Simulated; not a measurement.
Run report: Rh, geometry relaxation (part 1 of 2)

The run: geometry relaxation of Rh (I4/mmm, 2 atoms in the cell). Method and program: DFT LDA, scalar-relativistic, plane waves, PAW, no spin polarisation.

The structure derives from a Materials Project entry. It belongs to a series of runs on one base structure; here: film's bulk on the substrate's plane, third vector and atoms relaxed. Figures and captions count atoms from 1; the log counts them from 0 in places.

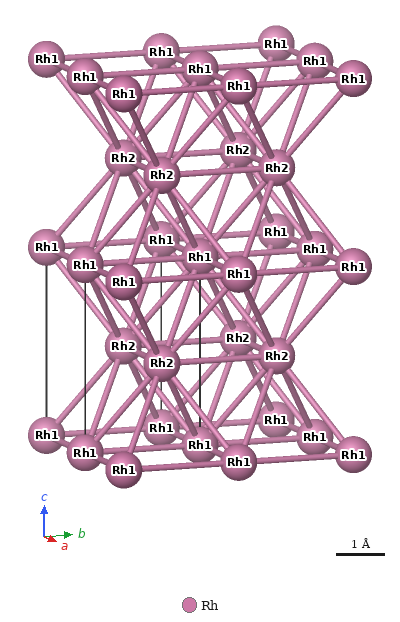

*The starting structure (ball-and-stick view of the reduced cell, repeated 2 × 2 × 2, seen slightly off an axis; atoms are numbered from 1 in the order of the input).*

Near neighbours in the crystal (not all of them lie inside the picture): Rh has 12 Rh at 2.65 to 2.81 Å.

## The input
```yaml
crystal:
  lattice:
    - [3.9749643228, 0.0, 0.0]
    - [0.0, 3.9749643228, 0.0]
    - [-1.9874821614, 0.0, 1.752179848]
  atoms:
    - { symbol: Rh, position: [0.0, 0.0, 0.0] }
    - { symbol: Rh, position: [0.5, 0.5, 0.0] }
basis:
  ecutwfc: 420
kpoints:
  mp_grid: { grid: [9, 9, 19] }
hamiltonian:
  xc: lda
scf:
  occupations: { method: gaussian, width: 0.1 }
output:
  forces: true
  stress: true
  eigenvalues: true
relax:
  adjacent_minimum: "off"
  f_tol: 0.01
  max_steps: 50
  cell: { fix: [a, b, gamma], stress_tol: 0.1 }
```

Machine: 4 threads of Arm Neoverse V1, 24 GiB of memory available, shared host.

Command:
```bash
dft run input.yaml --threads 4 --pin off --max-ram 8192MiB --backend cpu --events-out ev --progress --plain --runs-dir out
```

## Log
```
Warning: crystal.symmetry: narrowed to the stabiliser of the k-point mesh — unitary ops 16 → 8; excluded 8 operations that carry a point of the 9×9×19 mesh (shift [0, 0, 0]) off the mesh (the run samples exactly the mesh kpoints.mp_grid names, as under crystal.symmetry.detect: false, and its converged state has the mesh's symmetry, not the crystal's; ε∞, the Born charges and the force constants of a linear response (`dielectric:` by the response, `phonons.method: dfpt`) are averaged over those of the crystal's operations that the state keeps within a tolerance, where `mesh_tensors`, `unaveraged_element` or `gamma_mean_max_change_ev_ang2` stands beside them; a row that `dielectric.field_direction` solves alone is averaged likewise, with nothing beside; a Γ-centred mesh of equal divisions is mapped onto itself by every operation and keeps the whole group, as does a half-shifted one under kpoints.further_shifts: images)
Engine: dft, aarch64-unknown-linux-gnu
Pseudopotentials: kind: paw
Pseudopotential: Rh, paw, valence charge 17, recommended cutoff 420 eV (normal), Rh.paw
Functional definition: SPW92
  exchange = slater_x
  correlation = pw_c
Crystal: 2 atoms, lattice volume = 27.685 Å³
Basis set: ecut = 420 eV, 535 PW (Γ)
Bands: 21, of which v1, the nominal top of the filled ones, is band 17 counted from 1 (16 counted from 0)
Symmetry: 8 space group operations
k-points: 430 of 1539
Non-local potential: Rh, projectors of the file, l = 0: 3, l = 1: 2, l = 2: 2, l = 3: 1
PAW form: soft (Blöchl's): semilocal exchange-correlation on the pseudo side does not see the compensation charge
PAW frozen core: Rh, regenerated for the run's functional, and the local potential with it (the file was generated under x = pbe(κ = 0.804, μ = 0.2195149727645171), c = pbe(β = 0.06672455060314922))
PAW one-centre angular grid: Rh, 590 points (default); XC on 64 Gauss nodes
Initial density: superposition of atomic densities (neutral atoms: chi_scale 0, normalization atom), corrected by the library's trained network
Initial wavefunctions: pseudopotential atomic-orbital guess
Functional: x = slater, c = lda
SCF iter   1: F=—  HF=-12557.059514 eV  |F-HF|=—  |Δ(HF+E_count)|=         —  Δρ=1.36e-2  dr2=2.66e-2  ethr=1.77e-3  ⟨swp⟩=4.8  Hψ=34922  notcnv=0
preconditioner: auto → none  [metal: Δε(μ)=0.000 eV  Ē_g=7.467 eV  σ=0.100 eV  W_gap=0.00  n_scr=6 (ndim 8)  ℏωp=29.9 eV  f_vac=0.000  D(μ)=2.79/eV (n_scr^D=36)  sad-step TF]
SCF iter   2: F=—  HF=-12557.055201 eV  |F-HF|=—  |Δ(HF+E_count)|=   4.31e-3  Δρ=6.83e-3  dr2=6.69e-3  ethr=7.82e-5  ⟨swp⟩=1.8  Hψ=15582  notcnv=0
SCF iter   3: F=—  HF=-12557.052831 eV  |F-HF|=—  |Δ(HF+E_count)|=   2.37e-3  Δρ=3.83e-4  dr2=1.02e-5  ethr=1.97e-5  ⟨swp⟩=2.0  Hψ=12634  notcnv=0
SCF iter   4: F=—  HF=-12557.052837 eV  |F-HF|=—  |Δ(HF+E_count)|=   6.08e-6  Δρ=1.17e-4  dr2=9.09e-7  ethr=3.01e-8  ⟨swp⟩=2.3  Hψ=16033  notcnv=0
iter 5 did not close the SCF: its close was put off for the readings that it lacked (scf_convergence_deferred on its scf_iter line)
SCF iter   5: F=-12557.052837 eV  HF=-12557.052837 eV  |F-HF|=1.33e-8  |Δ(HF+E_count)|=   1.22e-7  Δρ=2.37e-5  dr2=4.11e-8  ethr=2.67e-9  ⟨swp⟩=2.1  Hψ=16266  notcnv=0
SCF iter   6: F=-12557.052837 eV  HF=-12557.052837 eV  |F-HF|=7.42e-10  |Δ(HF+E_count)|=   6.23e-9  Δρ=4.26e-6  dr2=1.97e-9  ethr=1.21e-10  ⟨swp⟩=2.1  Hψ=30112  notcnv=0
SCF 1 converged in 6 iterations: F = -12557.052837 eV  dr2 = 1.97e-9
  greatest PAW one-centre occupation: 1.000 electrons in one spin orbital (limit 2), on the Rh atom at site 1 (counted from 0), in its partial waves of l = 0
relax step   1: F+E_penalty+E_count = -12557.05283670 eV  Δ(F+E_penalty+E_count) = +0.000e0 eV  max|allowed force component| = 1.735e-29 eV/Å  Δτ_max = 0.0000 Å  P = -10.862 GPa  Ω = 27.685 Å³  fix = [a, b, gamma]  reactions: a -19.201, b -19.243 GPa  (6 SCF iters, dr2 threshold 1.00e-7 eV, accepted)
Crystal: 2 atoms, lattice volume = 28.328 Å³
Basis set: ecut = 420 eV, 543 PW (Γ)
Initial density: handed on by an earlier stage of this run
Initial wavefunctions: those handed on with the density
iter 1 solved again at ethr=2.48e-6 eV; its pass at ethr=3.10e-3 eV (dr2=8.42e-4 eV) is discarded
SCF iter   1: F=—  HF=-12557.057086 eV  |F-HF|=—  |Δ(HF+E_count)|=         —  Δρ=2.82e-3  dr2=9.16e-4  ethr=2.48e-6  ⟨swp⟩=1.4  Hψ=52313  notcnv=0
preconditioner: auto → none  [metal: Δε(μ)=0.001 eV  Ē_g=7.284 eV  σ=0.100 eV  W_gap=0.01  n_scr=6 (ndim 8)  ℏωp=29.6 eV  f_vac=0.000  D(μ)=2.84/eV (n_scr^D=36)]
SCF iter   2: F=—  HF=-12557.056902 eV  |F-HF|=—  |Δ(HF+E_count)|=   1.83e-4  Δρ=1.30e-3  dr2=9.55e-5  ethr=2.48e-6  ⟨swp⟩=2.0  Hψ=12336  notcnv=0
SCF iter   3: F=—  HF=-12557.056898 eV  |F-HF|=—  |Δ(HF+E_count)|=   4.25e-6  Δρ=3.13e-4  dr2=8.25e-6  ethr=2.81e-7  ⟨swp⟩=1.3  Hψ=10234  notcnv=0
iter 4 did not close the SCF: its close was put off for the readings that it lacked (scf_convergence_deferred on its scf_iter line)
SCF iter   4: F=-12557.056898 eV  HF=-12557.056898 eV  |F-HF|=3.55e-8  |Δ(HF+E_count)|=   1.70e-8  Δρ=2.83e-5  dr2=8.39e-8  ethr=2.43e-8  ⟨swp⟩=2.0  Hψ=12698  notcnv=0
iter 5 did not close the SCF: its close was put off for the readings that it lacked (scf_convergence_deferred on its scf_iter line)
SCF iter   5: F=-12557.056898 eV  HF=-12557.056898 eV  |F-HF|=9.13e-10  |Δ(HF+E_count)|=   9.68e-9  Δρ=9.55e-6  dr2=4.46e-9  ethr=2.47e-10  ⟨swp⟩=2.3  Hψ=15494  notcnv=0
SCF iter   6: F=-12557.056898 eV  HF=-12557.056898 eV  |F-HF|=3.64e-12  |Δ(HF+E_count)|=   1.20e-9  Δρ=3.38e-7  dr2=9.04e-12  ethr=1.31e-11  ⟨swp⟩=2.0  Hψ=27050  notcnv=0
SCF 2 converged in 6 iterations: F = -12557.056898 eV  dr2 = 9.04e-12
relax step   2: F+E_penalty+E_count = -12557.05689794 eV  Δ(F+E_penalty+E_count) = -4.061e-3 eV  max|allowed force component| = 1.578e-30 eV/Å  Δτ_max = 0.0000 Å  P = -16.969 GPa  Ω = 28.328 Å³  energy of the carried Pulay correction = -3.640e-4 eV  fix = [a, b, gamma]  reactions: a -23.682, b -23.719 GPa  (6 SCF iters, dr2 threshold 2.00e-7 eV, accepted)
Crystal: 2 atoms, lattice volume = 28.087 Å³
iter 1 solved again at ethr=5.58e-7 eV; its pass at ethr=3.10e-3 eV (dr2=1.90e-4 eV) is discarded
SCF iter   1: F=—  HF=-12557.059792 eV  |F-HF|=—  |Δ(HF+E_count)|=         —  Δρ=1.05e-3  dr2=1.33e-4  ethr=5.58e-7  ⟨swp⟩=2.1  Hψ=52776  notcnv=0
preconditioner: auto → none  [metal: Δε(μ)=0.001 eV  Ē_g=7.352 eV  σ=0.100 eV  W_gap=0.00  n_scr=6 (ndim 8)  ℏωp=29.7 eV  f_vac=0.000  D(μ)=2.86/eV (n_scr^D=36)]
SCF iter   2: F=—  HF=-12557.059764 eV  |F-HF|=—  |Δ(HF+E_count)|=   2.81e-5  Δρ=4.76e-4  dr2=1.28e-5  ethr=3.91e-7  ⟨swp⟩=2.0  Hψ=12090  notcnv=0
SCF iter   3: F=—  HF=-12557.059764 eV  |F-HF|=—  |Δ(HF+E_count)|=   2.85e-7  Δρ=1.19e-4  dr2=1.05e-6  ethr=3.77e-8  ⟨swp⟩=1.0  Hψ=9076  notcnv=0
iter 4 did not close the SCF: its close was put off for the readings that it lacked (scf_convergence_deferred on its scf_iter line)
SCF iter   4: F=-12557.059764 eV  HF=-12557.059764 eV  |F-HF|=3.33e-9  |Δ(HF+E_count)|=   5.22e-8  Δρ=9.69e-6  dr2=8.60e-9  ethr=3.08e-9  ⟨swp⟩=2.2  Hψ=13247  notcnv=0
iter 5 did not close the SCF: its close was put off for the readings that it lacked (scf_convergence_deferred on its scf_iter line)
SCF iter   5: F=-12557.059764 eV  HF=-12557.059764 eV  |F-HF|=8.19e-11  |Δ(HF+E_count)|=  5.46e-10  Δρ=3.50e-6  dr2=5.95e-10  ethr=2.53e-11  ⟨swp⟩=2.4  Hψ=14478  notcnv=0
SCF iter   6: F=-12557.059764 eV  HF=-12557.059764 eV  |F-HF|=1.82e-12  |Δ(HF+E_count)|=  1.31e-10  Δρ=1.15e-7  dr2=6.20e-13  ethr=1.75e-12  ⟨swp⟩=1.0  Hψ=20796  notcnv=0
SCF 3 converged in 6 iterations: F = -12557.059764 eV  dr2 = 6.20e-13
relax step   3: F+E_penalty+E_count = -12557.05976378 eV  Δ(F+E_penalty+E_count) = -2.866e-3 eV  max|allowed force component| = 1.400e-29 eV/Å  Δτ_max = 0.0000 Å  P = -14.794 GPa  Ω = 28.087 Å³  energy of the carried Pulay correction = -2.287e-4 eV  fix = [a, b, gamma]  reactions: a -22.119, b -22.158 GPa  (6 SCF iters, dr2 threshold 2.00e-7 eV, accepted)
Crystal: 2 atoms, lattice volume = 28.080 Å³
iter 1 solved again at ethr=8.03e-10 eV; its pass at ethr=3.10e-3 eV (dr2=2.73e-7 eV) is discarded
SCF iter   1: F=—  HF=-12557.059770 eV  |F-HF|=—  |Δ(HF+E_count)|=         —  Δρ=3.24e-5  dr2=1.22e-7  ethr=8.03e-10  ⟨swp⟩=3.2  Hψ=47753  notcnv=0
preconditioner: auto → none  [metal: Δε(μ)=0.001 eV  Ē_g=7.355 eV  σ=0.100 eV  W_gap=0.01  n_scr=6 (ndim 8)  ℏωp=29.7 eV  f_vac=0.000  D(μ)=2.86/eV (n_scr^D=36)]
iter 2 did not close the SCF: its close was put off for the readings that it lacked (scf_convergence_deferred on its scf_iter line)
SCF iter   2: F=-12557.059770 eV  HF=-12557.059770 eV  |F-HF|=8.91e-10  |Δ(HF+E_count)|=   2.58e-8  Δρ=1.48e-5  dr2=1.23e-8  ethr=3.59e-10  ⟨swp⟩=2.0  Hψ=12237  notcnv=0
iter 3 did not close the SCF: its close was put off for the readings that it lacked (scf_convergence_deferred on its scf_iter line)
SCF iter   3: F=-12557.059770 eV  HF=-12557.059770 eV  |F-HF|=2.53e-10  |Δ(HF+E_count)|=  3.15e-10  Δρ=3.65e-6  dr2=1.05e-9  ethr=3.61e-11  ⟨swp⟩=1.4  Hψ=11060  notcnv=0
iter 4 did not close the SCF: its close was put off for the readings that it lacked (scf_convergence_deferred on its scf_iter line)
SCF iter   4: F=-12557.059770 eV  HF=-12557.059770 eV  |F-HF|=1.82e-12  |Δ(HF+E_count)|=  1.64e-11  Δρ=3.06e-7  dr2=8.88e-12  ethr=3.09e-12  ⟨swp⟩=2.0  Hψ=12691  notcnv=0
iter 5 did not close the SCF: its close was put off for the readings that it lacked (scf_convergence_deferred on its scf_iter line)
SCF iter   5: F=-12557.059770 eV  HF=-12557.059770 eV  |F-HF|=0.00e0  |Δ(HF+E_count)|=    0.00e0  Δρ=1.09e-7  dr2=5.67e-13  ethr=1.00e-12  ⟨swp⟩=1.0  Hψ=9030  notcnv=0
SCF iter   6: F=-12557.059770 eV  HF=-12557.059770 eV  |F-HF|=0.00e0  |Δ(HF+E_count)|=  1.82e-12  Δρ=4.38e-9  dr2=2.18e-15  ethr=1.00e-12  ⟨swp⟩=1.0  Hψ=19780  notcnv=0
SCF 4 converged in 6 iterations: F = -12557.059770 eV  dr2 = 2.18e-15
relax step   4: F+E_penalty+E_count = -12557.05977028 eV  Δ(F+E_penalty+E_count) = -6.499e-6 eV  max|allowed force component| = 2.140e-29 eV/Å  Δτ_max = 0.0000 Å  P = -14.725 GPa  Ω = 28.080 Å³  energy of the carried Pulay correction = -2.245e-4 eV  fix = [a, b, gamma]  reactions: a -22.070, b -22.108 GPa  (6 SCF iters, dr2 threshold 2.71e-8 eV, accepted)
Initial wavefunctions: pseudopotential atomic-orbital guess (no wavefunctions were taken with the density)
iter 1 solved again at ethr=2.56e-8 eV; its pass at ethr=3.10e-3 eV (dr2=8.69e-6 eV) is discarded
```

Run time: the LDA cell relaxation behind this (2 atoms in its input) took 20 s of wall time on 4 threads of Arm Neoverse V1. The machine was shared with other jobs. The program was a development build.
